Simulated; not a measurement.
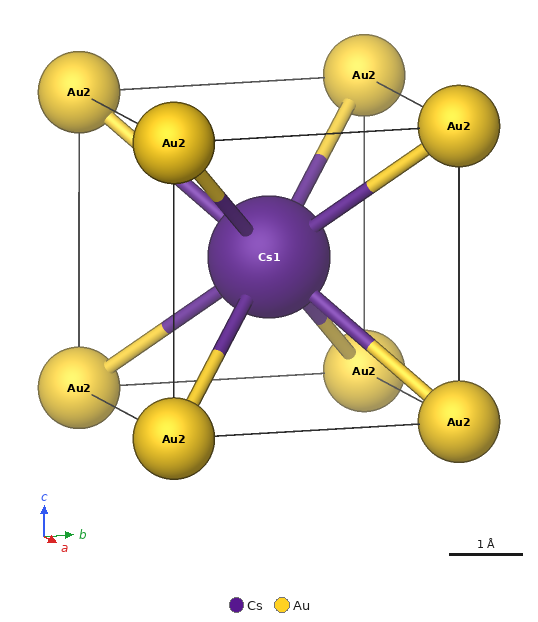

Fig. 1: The structure as given in the input (ball-and-stick view of the cell of the calculation, seen slightly off an axis; atoms are numbered from 1 in the order of the input). Near neighbours in the crystal (not all of them lie inside the picture): Cs has 8 Au at 3.61 Å; Au has 8 Cs at 3.61 Å.

# CsAu: single-point calculation

The run: single-point calculation of CsAu (2 atoms in the cell). Method and program: DFT PBEsol, scalar-relativistic, plane waves, PAW, no spin polarisation.

The structure derives from an entry of the Crystallography Open Database. It belongs to a series of runs on one base structure; here: band edges and mean potential of the bulk. Figures and captions count atoms from 1; the log counts them from 0 in places.

Input:
```yaml
crystal:
  lattice:
    - [4.1641749362, 0.0, 0.0]
    - [0.0, 4.1641749362, 0.0]
    - [0.0, 0.0, 4.1641749362]
  atoms:
    - { symbol: Cs, position: [0.5, 0.5, 0.5] }
    - { symbol: Au, position: [0.0, 0.0, 0.0] }
basis:
  ecutwfc: 420
kpoints:
  mp_grid: { grid: [6, 6, 6] }
  band_path: { path: [VBM, CBM], npoints: 2 }
hamiltonian:
  xc: pbesol
scf:
  occupations: { method: gaussian, width: 0.02 }
output:
  forces: true
  stress: true
  eigenvalues: true
```

Machine: 2 threads of Arm Neoverse V2, 128 GiB of memory available, shared host.

Command:
```bash
dft run input.yaml --threads 2 --pin off --max-ram 4096MiB --backend cpu --events-out ev --progress --plain --runs-dir out
```

Output:
```
Engine: dft, aarch64-unknown-linux-gnu
Pseudopotentials: kind: paw
Pseudopotential: Cs, paw, valence charge 9, recommended cutoff 420 eV (normal), Cs.paw
Pseudopotential: Au, paw, valence charge 19, recommended cutoff 420 eV (normal), Au.paw
Functional definition: PBEsol
  exchange = pbesol_x
  correlation = pbesol_c
Crystal: 2 atoms, lattice volume = 72.208 Å³
Basis set: ecut = 420 eV, 1365 PW (Γ), exchange–correlation on 60×60×60 points (8 copies of the dense FFT grid, shifted against one another)
Bands: 18, of which v1, the nominal top of the filled ones, is band 14 counted from 1 (13 counted from 0)
Symmetry: 48 space group operations
Space group: Pm-3m (ITA 221), of the structure as read, at distance tolerance 4.2e-5 Å
k-points: 20 of 216
Non-local potential: Cs, projectors of the file, l = 0: 3, l = 1: 2, l = 2: 2, l = 3: 2
Non-local potential: Au, projectors of the file, l = 0: 3, l = 1: 2, l = 2: 2, l = 3: 1
PAW form: soft (Blöchl's): semilocal exchange-correlation on the pseudo side does not see the compensation charge
PAW frozen core: Cs, regenerated for the run's functional, and the local potential with it (the file was generated under x = pbe(κ = 0.804, μ = 0.2195149727645171), c = pbe(β = 0.06672455060314922))
PAW frozen core: Au, regenerated for the run's functional, and the local potential with it (the file was generated under x = pbe(κ = 0.804, μ = 0.2195149727645171), c = pbe(β = 0.06672455060314922))
PAW one-centre angular grid: Cs, 194 points (default); XC on 64 Gauss nodes
PAW one-centre angular grid: Au, 590 points (default); XC on 64 Gauss nodes
Initial density: superposition of atomic densities (neutral atoms: chi_scale 0, normalization atom), corrected by the library's trained network
Initial wavefunctions: pseudopotential atomic-orbital guess
Functional: x = pbesol(κ = 0.804, μ = 0.12345679012345678), c = pbesol(β = 0.046)
SCF iter   1: F=—  HF=-18593.233298 eV  |F-HF|=—  |Δ(HF+E_count)|=         —  Δρ=2.01e-3  dr2=3.98e-3  ethr=1.77e-3  ⟨swp⟩=6.2  Hψ=1888  notcnv=0
preconditioner: auto → Resta (q_TF=auto, 2.330 Å⁻¹)  ε∞=6.0  [insulator: Δε(μ)=0.785 eV  Ē_g=8.255 eV  σ=0.020 eV  W_gap=1.00  n_scr=18 (ndim 8)  ℏωp=18.5 eV  f_vac=0.000  D(μ)=0.00/eV (n_scr^D=0)  ε∞_Penn≈6.0]
SCF iter   2: F=—  HF=-18593.233752 eV  |F-HF|=—  |Δ(HF+E_count)|=   4.55e-4  Δρ=9.71e-4  dr2=7.93e-4  ethr=1.42e-5  ⟨swp⟩=2.2  Hψ=747  notcnv=0
SCF iter   3: F=—  HF=-18593.233782 eV  |F-HF|=—  |Δ(HF+E_count)|=   2.97e-5  Δρ=3.12e-4  dr2=9.12e-5  ethr=2.83e-6  ⟨swp⟩=2.2  Hψ=563  notcnv=0
SCF iter   4: F=—  HF=-18593.233799 eV  |F-HF|=—  |Δ(HF+E_count)|=   1.73e-5  Δρ=6.80e-5  dr2=2.87e-6  ethr=3.26e-7  ⟨swp⟩=2.0  Hψ=548  notcnv=0
SCF iter   5: F=—  HF=-18593.233804 eV  |F-HF|=—  |Δ(HF+E_count)|=   4.20e-6  Δρ=1.62e-5  dr2=2.10e-7  ethr=1.02e-8  ⟨swp⟩=2.0  Hψ=554  notcnv=0
SCF iter   6: F=-18593.233804 eV  HF=-18593.233804 eV  |F-HF|=3.08e-8  |Δ(HF+E_count)|=   1.22e-7  Δρ=7.00e-6  dr2=4.23e-8  ethr=3.57e-10  ⟨swp⟩=6.0  Hψ=1657  notcnv=0
SCF 1 converged in 6 iterations: F = -18593.233804 eV  dr2 = 4.23e-8
  greatest PAW one-centre occupation: 1.001 electrons in one spin orbital (limit 2), on the Au atom at site 1 (counted from 0), in its partial waves of l = 0
```

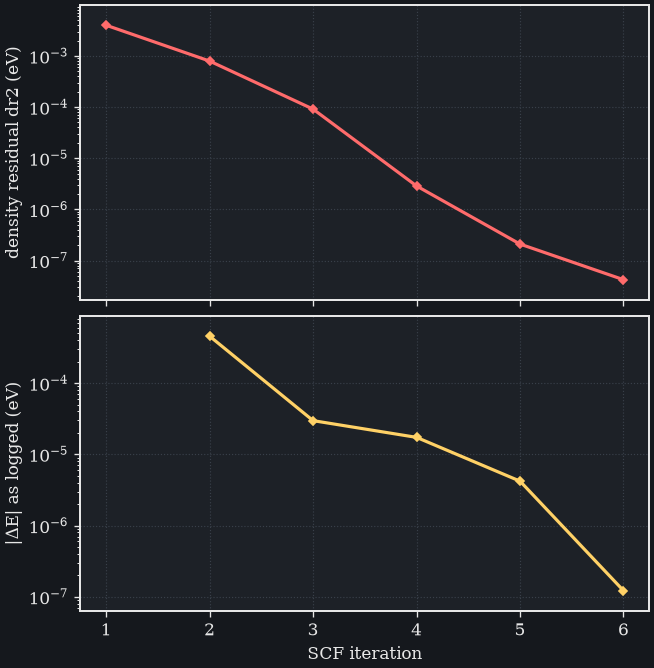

Fig. 2: Convergence of the self-consistent field: density residual dr2 and size of the energy change against the SCF iteration. The residual falls at every step.

```
NSCF: frozen V_eff on 20 k-points
NSCF: frozen V_eff on 20 k-points
NSCF: frozen V_eff on 12 k-points
NSCF: frozen V_eff on 8 k-points
NSCF: frozen V_eff on 8 k-points
NSCF: frozen V_eff on 8 k-points
NSCF: frozen V_eff on 8 k-points
NSCF: frozen V_eff on 8 k-points
NSCF: frozen V_eff on 3 k-points
NSCF: frozen V_eff on 3 k-points
SCF converged after 6 iterations
Free energy (F): -18593.233804 eV
Harris-Foulkes:  -18593.233804 eV  (|F-HF|=3.08e-8)
Internal energy: -18593.233804 eV  (E = F + TS)
E sigma→0 (E₀):  -18593.233804 eV
Fermi energy:    8.163017 eV
--- Per-component energies (eV) ---
  E_band       = -439.780433
  E_kinetic    = 751.425605
  E_local      = -3211.609673  (includes V_loc(G=0)·N_el)
  E_nonlocal   = 107.999672
  E_hartree    = 1350.858475
  E_xc         = -399.609799
  E_vxc        = -401.095357  (∫ρ·V_xc dr)
  E_paw        = -14550.253223  (= ΣΔE_a)
  E_vpaw       = -388.204948  (= ΣTr[D̂ρ^β])
  E_aug_tail   = 0.001366  (compensation charges beyond the density's cutoff)
  E_ewald      = -2642.499867
  E_core_change = 0.453639  (= ΣΔE_core)
  E_smearing   = -0.000000  (= −TS)
  E_closure    = 0.000000  (closes the sum)
  Σ components = -18593.233804   (vs F -18593.233804, Δ=0.00e0)
--- Forces (eV/Å), atoms counted from 1 ---
  atom   1  Cs     0.00000000     0.00000000    -0.00000000
  atom   2  Au    -0.00000000    -0.00000000     0.00000000
  max |Σ_I F_I| component: 1.12e-30 eV/Å
--- Stress (GPa, compression-positive) ---
       -0.008688       0.000000       0.000000
        0.000000      -0.008688       0.000000
        0.000000       0.000000      -0.008688
  P = ⅓ Tr σ = -0.0087 GPa (-0.087 kbar)
--- Band table (eV; the first three rows and the last of 20) ---
  k-point 0: bands = ["-95.9956", "-47.4002", "-47.4002", "-47.4002", "-13.6593", "-0.1526", "-0.1526", "-0.1526", "4.4900", "5.0313", "5.0313", "5.5199", "5.5199", "5.5199", "11.7395", "11.7395", "14.4065", "14.4065"]
  k-point 1: bands = ["-95.9956", "-47.4004", "-47.4002", "-47.4002", "-13.6414", "-0.4579", "-0.1392", "-0.1392", "4.9297", "5.0601", "5.1648", "5.5287", "5.5287", "5.5289", "11.4929", "11.7192", "13.5807", "13.5807"]
  k-point 2: bands = ["-95.9956", "-47.4007", "-47.4002", "-47.4002", "-13.6052", "-0.9699", "-0.1124", "-0.1124", "5.1192", "5.4024", "5.5469", "5.5510", "5.5510", "5.9775", "9.8417", "11.6747", "12.5880", "12.5880"]
  k-point 19: bands = ["-95.9956", "-47.4008", "-47.4008", "-47.4008", "-13.4592", "-0.8068", "-0.8068", "-0.8068", "5.5881", "5.5881", "5.5881", "5.7869", "5.7869", "7.7681", "9.1012", "9.1012", "9.1012", "17.1186"]
```

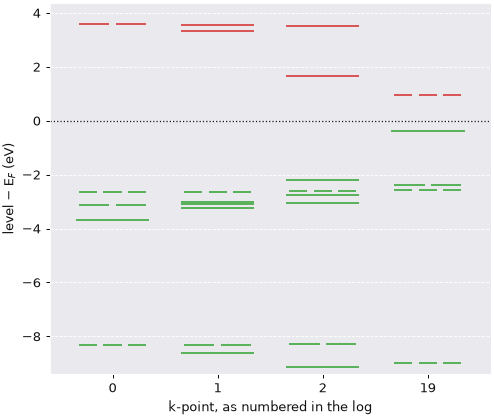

Fig. 3: Kohn–Sham levels near the Fermi level (dotted) at the few k-points that the log prints; levels within 0.02 eV of each other stand side by side. Among these points the highest filled and lowest empty levels are 1.33 eV apart; the gap on the full mesh, 0.79 eV, has an edge at a point that isn't printed.

Key numbers:

```tsv
quantity	value
outcome	converged
space group (tolerance 0.01 Å)	Pm-3m (221)
electrons treated	28
free energy	−18593.2338 eV
Fermi energy	8.163 eV
gap on the k-point mesh	0.79 eV
gap on the band path	0.79 eV
pressure	−0.01 GPa
largest force (length of the vector)	under 0.001 eV/Å
wall time	2.3 s (CPU time 4.1 s)
peak memory	0.4 GiB
```

Notes:

Spin–orbit coupling is left out, which matters for Au.
